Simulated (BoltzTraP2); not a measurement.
# SnS: the thermopower peaks and the band gap

SnS in the orthorhombic space group Pnma, a = 11.200 Å, b = 3.987 Å and c = 4.334 Å. Bands from the unnamed code with LDA, interpolated and summed by BoltzTraP2 with a constant relaxation time.

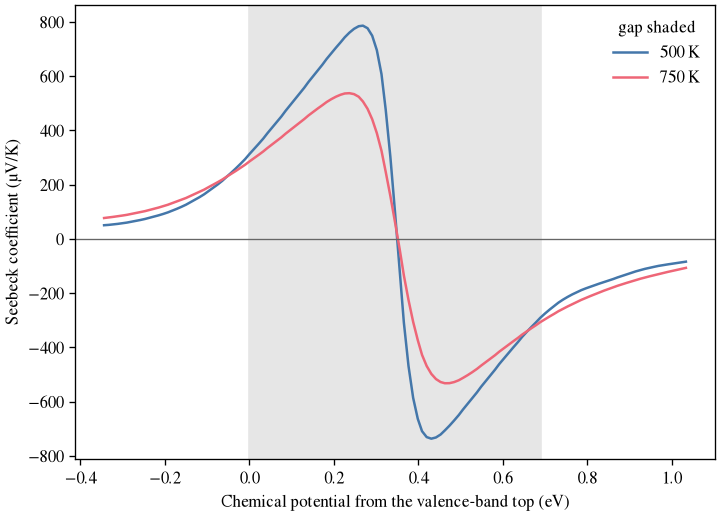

At 500 K S reaches 786 µV/K on the hole side of the gap and −736 µV/K on the electron side. It passes through zero at 0.35 eV, where the parts of holes and electrons cancel, close to the middle of the gap. The rule of Goldsmid and Sharp, E_g ≈ 2e|S|T at the largest |S|, gives 0.79 eV; the gap of these bands is 0.69 eV. LDA tends to make gaps too small, and the peaks with them. The bands have no spin–orbit coupling, which in a crystal with Sn shifts and splits the band edges somewhat.

Unless a measurement is named, the values are calculated.

Wall times in the study that this comes from, which may hold more runs than are used here (LDA, SnS, 8 atoms), all on 4 threads of Arm Neoverse V2, shared host:

| program | run | k-mesh | cutoff | dense mesh | wall time |
| --- | --- | --- | --- | --- | --- |
| unnamed code | SCF | 4×8×6 | 420 eV | – | 9.7 s |
| unnamed code | SCF, dense-mesh levels and bands, from a saved state | 4×8×6 | 420 eV | 6×12×12 | 30 s |
| BoltzTraP2 | BoltzTraP2 interpolation and integration | – | – | 6×12×12 | 3.7 s |
